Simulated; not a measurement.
**SrGa2(100) (P6/mmm bulk, the cell from a database of computed structures, not from a measurement, 7 atomic planes (those closer than 0.6 Å count as one), 7 Å, Sr-terminated, slab composition Sr3Ga4): images, spectra and barriers**

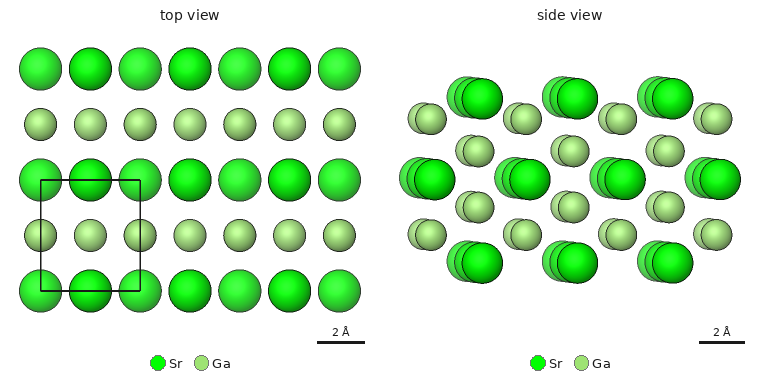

The relaxed structure from above and from the side.

Level of theory: DFT PBE, scalar-relativistic, plane waves, PAW. Cutoff 420 eV, 14 × 12 k-points, Gaussian smearing 0.1 eV, dipole correction. The slab is a cut without reconstruction beyond its cell, at the source's lattice constants, with its lower half held fixed and the rest relaxed. Relaxation changes the spacing of inner planes by up to 17 %, all the same way; the held half keeps the source's spacing. No spin polarisation. The run warns that the functional's potential is rough in the thin density of the vacuum, where the tip is; weak contrasts and barriers may feel it. On this mesh the free atoms still feel up to 0.13 eV/Å.

Model: Tersoff–Hamann, s-wave tip, no tip–sample forces. Bias windows are sharp sums over the levels of the k mesh.

Input

```yaml
crystal:
  lattice:
    - [4.30785871, 0.0, 0.0]
    - [0.0, 4.80054429, 0.0]
    - [0.0, 0.0, 27.4614303516]
  atoms:
    - { symbol: Sr, position: [0.5, 0.0, 0.3641470918] }
    - { symbol: Ga, position: [0.0, 0.5, 0.4094314007] }
    - { symbol: Ga, position: [0.5, 0.5, 0.4547157004] }
    - { symbol: Sr, position: [0.0, 0.0, 0.5014211595] }
    - { symbol: Ga, position: [0.5, 0.5, 0.5468400256] }
    - { symbol: Ga, position: [0.0, 0.5, 0.5998293728] }
    - { symbol: Sr, position: [0.5, 0.0, 0.6341107302] }
basis:
  ecutwfc: 420
  fft_grid_basis: typed
kpoints:
  mp_grid: { grid: [14, 12, 1] }
hamiltonian:
  xc: pbe
scf:
  occupations: { method: gaussian, width: 0.1 }
output:
  forces: true
  eigenvalues: true
  band_densities:
    - { e_range: [-2.0, -1.0] }
    - { e_range: [-1.0, -0.5] }
    - { e_range: [-0.5, -0.25] }
    - { e_range: [-0.25, 0.0] }
    - { e_range: [0.0, 0.25] }
    - { e_range: [0.25, 0.5] }
    - { e_range: [0.5, 1.0] }
    - { e_range: [1.0, 1.5] }
  band_residual_tolerance: 1.0e-05
  write_potential: true
  elf: true
  write_density: true
  volumetric_format: npy
efield:
  axis: 3
  dipole_correction: true
  ramp_width: 0.04
checkpoint:
  read: start.run
  write: ck
  compress: false
  write_wavefunctions: false
  write_every: 100000
```

Command:

```sh
dft run input.yaml --threads 1 --pin off --max-ram 2211MiB --backend cpu --events-out ev --progress --plain --runs-dir out
```

Cost without the relaxation before it: 5.2 min on 1 thread of Arm Neoverse V1, with other jobs on the host, peak memory 1.3 GiB.

### 1. One image

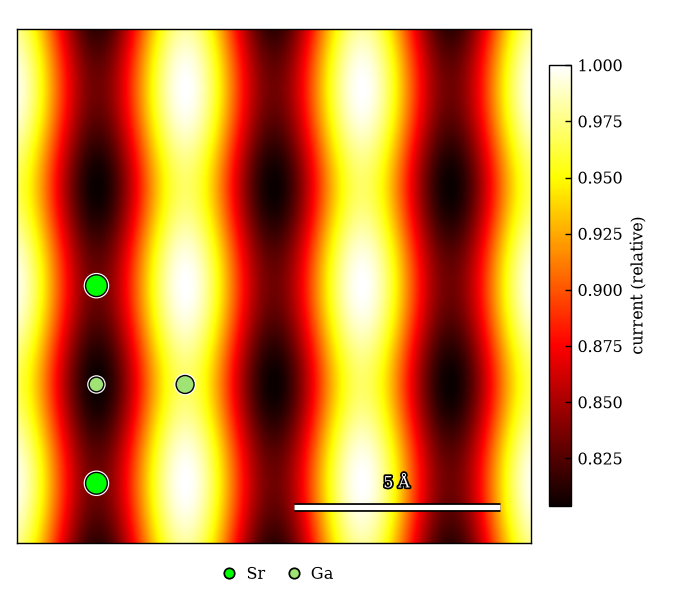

Constant-height image 4.0 Å above the topmost atom of this surface, sample bias −1.00 V. The atoms seen from above are drawn over one corner (deeper ones smaller).

What lies under the maxima and minima of this image?

Answer. The brightest spots lie over points 2.2 Å to the side of the top Sr atoms; the darkest points are over the sites above the Ga atoms 2.4 Å below the top plane. The brightest point carries 1.2 times the current of the darkest. So weak a contrast (1.24 times) depends on the k-mesh and on the tip.

### 2. Approach curves

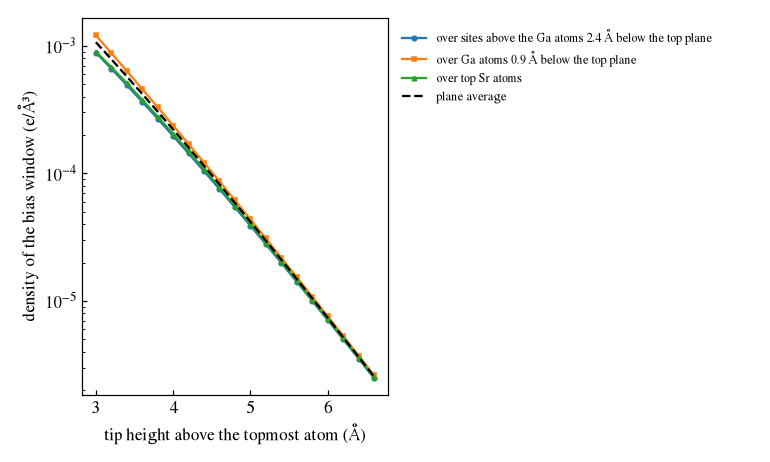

Approach curves over this surface at a sample bias of −1.00 V.

Estimate the decay constant and the apparent barrier, and compare with the vacuum level, which the run puts 2.61 eV above zero bias.

Answer. Near 4 Å the plane average falls as exp(−1.62 z/Å), a factor of 5.1 per ångström, which gives an apparent barrier of 2.5 eV (0.952 eV Å² times the slope squared). The curve is still bending at 4 Å, since the potential hasn't yet risen to the vacuum level: further out the slope reaches 1.76 per Å, an apparent barrier of 3.0 eV. That far value is above 2.61 eV. At 4 Å the 0.25 eV of states nearest the highest filled state carry 56 % of the density.

### 3. Bias series

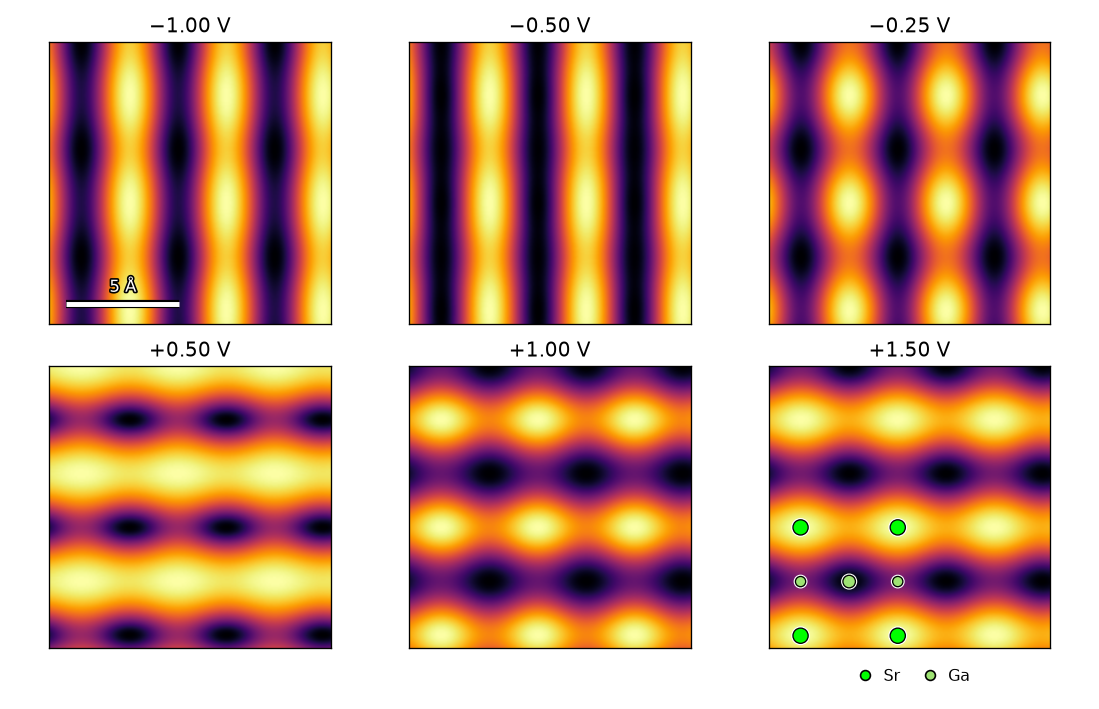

Constant-current images of this surface at 6 sample biases, each on its own colour scale; the last has the atoms seen from above drawn over one corner (deeper ones smaller).

How do the images change with bias?

Answer.
```tsv
bias	set point (e/Å³)	corrugation	brightest over
−1.00 V	4.9 × 10⁻⁴	18 pm	points 2.2 Å to the side of the top Sr atoms
−0.50 V	3.9 × 10⁻⁴	18 pm	points 2.2 Å to the side of the top Sr atoms
−0.25 V	2.6 × 10⁻⁴	23 pm	points 2.2 Å to the side of the top Sr atoms
+0.50 V	1.7 × 10⁻⁴	68 pm	sites above the Ga atoms 2.4 Å below the top plane
+1.00 V	1.0 × 10⁻³	24 pm	top Sr atoms
+1.50 V	4.1 × 10⁻³	52 pm	top Sr atoms
```

The slab has states at the Fermi level, so this model gives a current down to small biases. Its work function (top face) is 2.61 eV.
